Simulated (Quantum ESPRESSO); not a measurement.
**Magnetic state of FeP from several starts**

Wanted: the moments of FeP and the energy of each order that was tried.

Method: PBEsol; plane waves with GBRV 1.5 PBEsol potentials, no spin-orbit coupling, in Quantum ESPRESSO 7.5.

**Measured values to reproduce.**

“Frustration model and spin excitations in the helimagnet FeP” (2022, arxiv:2201.10358) quotes from earlier work for FeP, orthorhombic MnP-type (earlier literature study): moment (ordered moment per Fe in double-helix state) about 0.4 μB [literature value quoted in the introduction; moment in the double-helix state].

Report form: the programs' logs are mostly left out.

## Step 1: Starting point

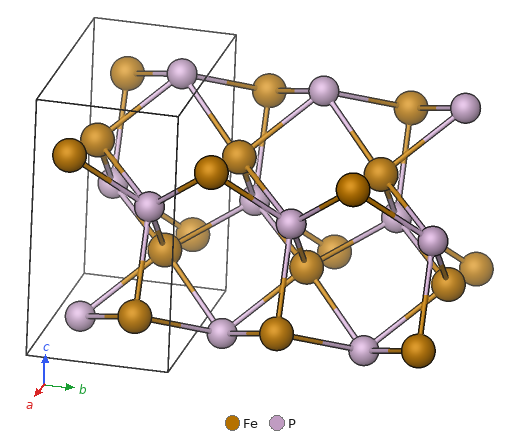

Start, viewed slightly off an axis; iron orange, phosphorus pink. 1×3×1 cells are drawn. Some periodic images of atoms are drawn too.

As a file:

```cif
data_structure
_symmetry_space_group_name_H-M 'P 1'
_symmetry_Int_Tables_number 1
_cell_length_a 5.1870
_cell_length_b 3.0930
_cell_length_c 5.7930
_cell_angle_alpha 90.000
_cell_angle_beta 90.000
_cell_angle_gamma 90.000
_cell_volume 92.94
loop_
_atom_site_label
_atom_site_type_symbol
_atom_site_fract_x
_atom_site_fract_y
_atom_site_fract_z
_atom_site_occupancy
Fe1 Fe 0.99500 0.75000 0.20000 1
Fe2 Fe 0.00500 0.25000 0.80000 1
Fe3 Fe 0.50500 0.25000 0.70000 1
Fe4 Fe 0.49500 0.75000 0.30000 1
P5 P 0.81000 0.75000 0.57000 1
P6 P 0.19000 0.25000 0.43000 1
P7 P 0.69000 0.25000 0.07000 1
P8 P 0.31000 0.75000 0.93000 1
```

The cell comes from the Crystallography Open Database.

## Step 2: Run 1, typed as ferro ++++

The signs are those of the starting moments on the seeded atoms, the atoms that are given a moment.

The input, pw.in:

```
&CONTROL
  calculation = 'scf'
  prefix = 'pwscf'
  outdir = './tmp'
  pseudo_dir = './pseudo'
  disk_io = 'nowf'
/
&SYSTEM
  ibrav = 0
  celldm(1) = 8
  nat = 8
  ntyp = 2
  ecutwfc = 40
  ecutrho = 280
  nbnd = 60
  occupations = 'smearing'
  smearing = 'fd'
  degauss = 0.00734986
  nspin = 2
  starting_magnetization(1) = 0.175
  starting_magnetization(2) = 0
/
&ELECTRONS
  conv_thr = 1.6d-08
  electron_maxstep = 150
  mixing_beta = 0.3
/
ATOMIC_SPECIES
Fe     55.8450 fe_pbesol_v1.5.uspp.F.UPF
P      30.9738 p_pbesol_v1.5.uspp.F.UPF
CELL_PARAMETERS alat
   1.2252511760542    0.0000000000000    0.0000000000000
   0.0000000000000    0.7306153629334    0.0000000000000
   0.0000000000000    0.0000000000000    1.3683979299946
ATOMIC_POSITIONS crystal
Fe      0.9950000000    0.7500000000    0.2000000000
Fe      0.0050000000    0.2500000000    0.8000000000
Fe      0.5050000000    0.2500000000    0.7000000000
Fe      0.4950000000    0.7500000000    0.3000000000
P       0.8100000000    0.7500000000    0.5700000000
P       0.1900000000    0.2500000000    0.4300000000
P       0.6900000000    0.2500000000    0.0700000000
P       0.3100000000    0.7500000000    0.9300000000
K_POINTS automatic
8 8 8 0 0 0
```

Run with:

```sh
$ OMP_NUM_THREADS=1 mpirun -n 4 pw.x -nk 4 -in pw.in > pw.out
```

Run time: 3.6 min. Hardware: 4 MPI ranks of Intel Xeon Platinum 8488C (Sapphire Rapids), shared host; peak memory 1 GiB.

Spin moment in the atom's sphere by atom:

```
atom  spin moment in the atom's sphere (μB)
 Fe1                                  0.416
 Fe2                                  0.416
 Fe3                                  0.416
 Fe4                                  0.416
  P5                                 -0.023
  P6                                 -0.023
  P7                                 -0.023
  P8                                 -0.023
```

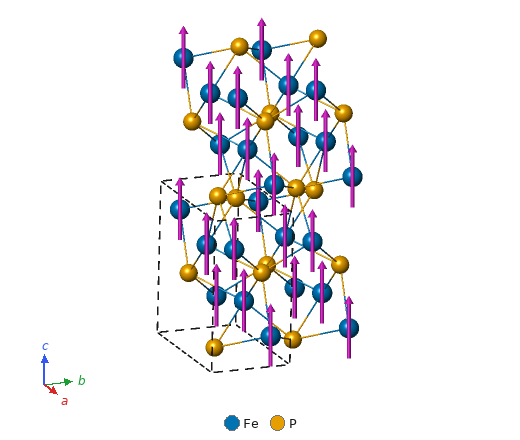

Spin moment in the atom's sphere as arrows, the longest 0.416 μB. Up and down stand for the sign. Arrows give size and sign along the axis of quantisation, drawn up and down the page. 1×2×2 cells are drawn. Some periodic images of atoms are drawn too.

Numbers from this step:

```yaml
smearing_term_ts: 0.1671 eV
magnetization: 1.546 μB
absolute_magnetization: 1.909 μB
final_state: ferromagnetic
```

## Step 3: Run 2, typed as antiferro ++−−

The input, pw.in:

```
&CONTROL
  calculation = 'scf'
  prefix = 'pwscf'
  outdir = './tmp'
  pseudo_dir = './pseudo'
  disk_io = 'nowf'
/
&SYSTEM
  ibrav = 0
  celldm(1) = 8
  nat = 8
  ntyp = 3
  ecutwfc = 40
  ecutrho = 280
  nbnd = 55
  occupations = 'smearing'
  smearing = 'fd'
  degauss = 0.00734986
  nspin = 2
  starting_magnetization(1) = 0.175
  starting_magnetization(2) = -0.175
  starting_magnetization(3) = 0
/
&ELECTRONS
  conv_thr = 1.6d-08
  electron_maxstep = 150
  mixing_beta = 0.3
/
ATOMIC_SPECIES
Fe1    55.8450 fe_pbesol_v1.5.uspp.F.UPF
Fe2    55.8450 fe_pbesol_v1.5.uspp.F.UPF
P      30.9738 p_pbesol_v1.5.uspp.F.UPF
CELL_PARAMETERS alat
   1.2252511760542    0.0000000000000    0.0000000000000
   0.0000000000000    0.7306153629334    0.0000000000000
   0.0000000000000    0.0000000000000    1.3683979299946
ATOMIC_POSITIONS crystal
Fe1     0.9950000000    0.7500000000    0.2000000000
Fe1     0.0050000000    0.2500000000    0.8000000000
Fe2     0.5050000000    0.2500000000    0.7000000000
Fe2     0.4950000000    0.7500000000    0.3000000000
P       0.8100000000    0.7500000000    0.5700000000
P       0.1900000000    0.2500000000    0.4300000000
P       0.6900000000    0.2500000000    0.0700000000
P       0.3100000000    0.7500000000    0.9300000000
K_POINTS automatic
8 8 8 0 0 0
```

Elapsed: 4.8 min, on 4 MPI ranks; peak memory 1.3 GiB.

Spin moment in the atom's sphere by atom:

```
atom  spin moment in the atom's sphere (μB)
 Fe1                                  0.604
 Fe2                                  0.604
 Fe3                                 -0.604
 Fe4                                 -0.604
  P5                                 -0.004
  P6                                 -0.004
  P7                                  0.004
  P8                                  0.004
```

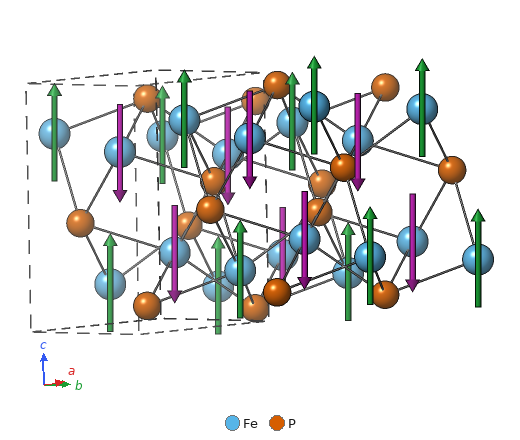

Spin moment in the atom's sphere as arrows, the longest 0.604 μB. Up and down stand for the sign. Arrows give size and sign along the axis of quantisation, drawn up and down the page. The two directions have two colours. 2×2×1 cells are drawn. Some periodic images of atoms are drawn too.

This step gave:

* smearing term TS: 0.1362 eV
* magnetization: 0 μB
* absolute magnetization: 2.7 μB
* final state: antiferromagnetic

## Step 4: Run 3, typed as antiferro +−+−

Changes to pw.in since step 3:

```diff
@@ -38,4 +38,4 @@
 Fe1     0.9950000000    0.7500000000    0.2000000000
-Fe1     0.0050000000    0.2500000000    0.8000000000
-Fe2     0.5050000000    0.2500000000    0.7000000000
+Fe2     0.0050000000    0.2500000000    0.8000000000
+Fe1     0.5050000000    0.2500000000    0.7000000000
 Fe2     0.4950000000    0.7500000000    0.3000000000
```

It took 3.5 min on 4 MPI ranks; peak memory 1.1 GiB.

Spin moment in the atom's sphere by atom:

```
atom  spin moment in the atom's sphere (μB)
 Fe1                                  0.686
 Fe2                                 -0.686
 Fe3                                  0.686
 Fe4                                 -0.686
  P5                                  0.001
  P6                                 -0.001
  P7                                  0.001
  P8                                 -0.001
```

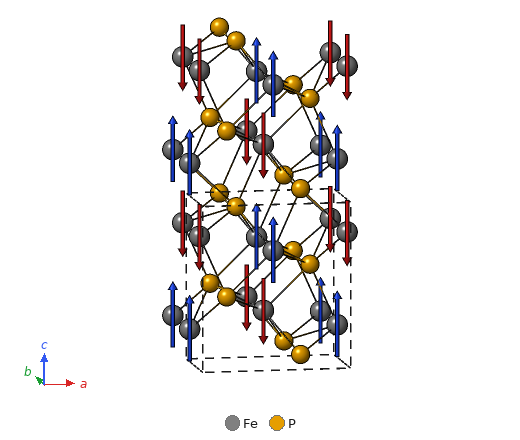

Spin moment in the atom's sphere as arrows, the longest 0.686 μB. Up and down stand for the sign. Arrows give size and sign along the axis of quantisation, drawn up and down the page. The two directions have two colours. 1×2×2 cells are drawn. Some periodic images of atoms are drawn too.

Read from the output:

```yaml
smearing_term_ts: 0.1147 eV
magnetization: 0 μB
absolute_magnetization: 3.044 μB
final_state: antiferromagnetic
```

## Step 5: The states side by side

An order is kept where moments of 0.15 μB or more survive with the typed signs; meshes match where a doubled cell samples the same k points as the first cell.

Orders:

```
         start        final state  typed order kept  energy over the lowest (meV a seeded atom)  largest site moment (μB)  net moment (μB a cell of the first run)  mesh matched  CPU time (s)
    ferro ++++      ferromagnetic               yes                                       12.03                    0.4159                                    1.546           yes         857.4
antiferro ++--  antiferromagnetic               yes                                       3.458                    0.6042                                        0           yes          1158
antiferro +-+-  antiferromagnetic               yes                                           0                    0.6858                                        0           yes         839.5
```

## Step 6: The lowest state again, with its states saved

Changes to pw.in since step 4:

```diff
@@ -5,3 +5,3 @@
   pseudo_dir = './pseudo'
-  disk_io = 'nowf'
+  disk_io = 'low'
 /
@@ -14,3 +14,3 @@
   ecutrho = 280
-  nbnd = 55
+  nbnd = 59
   occupations = 'smearing'
```

The job ended after 3.5 min (4 MPI ranks; peak memory 1.1 GiB; 14 min of CPU time).

This step gave:

| Quantity | Value |
| --- | --- |
| smearing term TS | 0.1147 eV |
| magnetization | 0 μB |
| absolute magnetization | 3.044 μB |
| final state | antiferromagnetic |
| largest moment | 0.6859 μB |

## Step 7: Löwdin moments

projwfc.x projects the saved states on orthogonalised atomic orbitals of the pseudopotential files.

Elapsed: 6.5 s, on 4 MPI ranks; peak memory 0.46 GiB.

```
atom  moment in the sphere (μB)  Löwdin moment (μB)  Löwdin charge (e)
 Fe1                      0.686               0.744             16.615
 Fe2                     -0.686              -0.744             16.615
 Fe3                      0.686               0.744             16.615
 Fe4                     -0.686              -0.744             16.615
  P5                      0.001               0.001              4.148
  P6                     -0.001              -0.001              4.148
  P7                      0.001               0.001              4.148
  P8                     -0.001              -0.001              4.148
```

## Step 8: Outcome

```
lowest state found      : antiferromagnetic (from antiferro +-+-)
largest site moment     : 0.686 μB
next state with moments : antiferromagnetic, 3.46 meV a seeded atom higher
```

In words: The smearing terms TS of the orders run from 29 to 42 meV a seeded atom, so the differences would change at a smaller width: an order with a larger TS is lowered more by the smearing. The largest moment reads 0.69 μB in the sphere and 0.74 μB by Löwdin projection; a site moment hangs on how space is shared out. Only these 3 starts were compared; other wavevectors, canted and longer-period orders were not. A computed site moment is spin alone and hangs on the region that is counted: the program's spheres do not touch and miss the tail of the moment. Measured moments hold any orbital part as well, and belong to the order of the sample, which need not be the order of this run. Energies are free energies at an electronic temperature of 1160 K, which lowers moments and differences where the moments are itinerant.

Calculation against experiment:

| quantity | measured | in the sphere | Löwdin |
| --- | --- | --- | --- |
| moment (Fe) (μB) | 0.4 | 0.69 (+71.4 %) | 0.74 (+86.1 %) |

Measured values from arxiv:2201.10358 (2022).

How well it matches: For the moment, of the levels listed nearest comes in the sphere (+71.4 %) and farthest Löwdin (+86.1 %). No cell relaxation is part of this session.

[Logs and program files are shortened in this print: banners, set-up blocks, solver, clock and traceback lines can be left out without a mark of their own.]

[Logs are printed without paths, hosts, clocks, repeated set-up lines and the standing remarks that a program may print on its own settings, such as how far it seeks lower states.]

[Hosts, paths, dates, database ids (printed as entryN), source tags and the programs' standing remarks are cut or masked in the printed files.]

[Where a cell is said to come from a database of computed structures, the database is the Materials Project.]
